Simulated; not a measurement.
# LiC: Seebeck coefficient, conductivity and power factor with electrons

LiC in the orthorhombic space group Immm, a = 3.652 Å, b = 4.831 Å and c = 5.434 Å, at 600 K. Bands from the unnamed code (PBEsol, 12 × 12 × 12 k-points) were interpolated to a fine mesh. Transport follows from them with one relaxation time τ for all states and with bands that stay as they are when carriers are added. The run uses the measured cell.

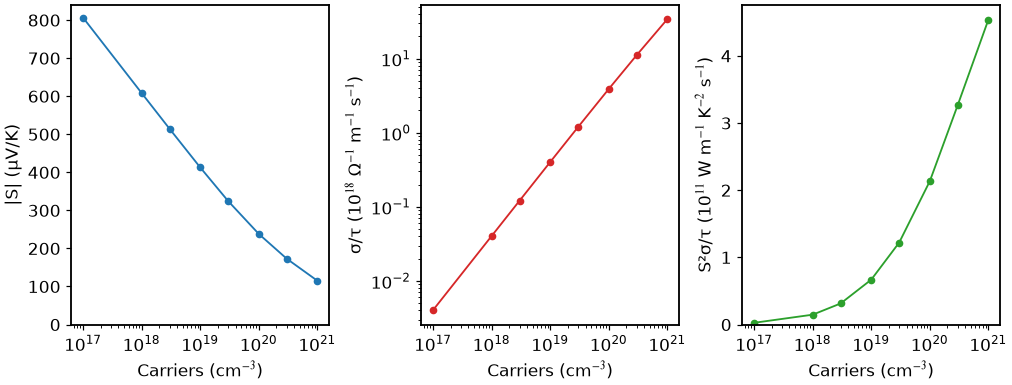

More electrons conduct better but lower |S|; S²σ weighs the two. Here S²σ/τ still rises at 10²¹ cm⁻³, the heaviest doping shown, where |S| is 115 µV/K. To turn this into a power factor one needs τ, which these bands don't give: with τ = 10 fs it would be 45 µW cm⁻¹ K⁻². Dopants may not dissolve in such amounts.

Values given without a source come from calculations.

Wall times in the study that this comes from, which may hold more runs than are used here (unnamed code, PBEsol, LiC, 4 atoms, cutoff 420 eV), all on 2 threads of Arm Neoverse V2, shared host:

| run | k-mesh | dense mesh | runs | wall time |
| --- | --- | --- | --- | --- |
| SCF | 6×6×6 | – | 1 | 0.77 s |
| relaxation of atoms | 8×8×8 | – | 1 | 6.6 s |
| SCF, dense-mesh levels and bands, from a saved state | 8×8×8 | 12×12×12 | 1 | 4.8 s |
| SCF and states at listed k-points, from a saved state | 8×8×8 | – | 3 | 2 to 4.2 s each |
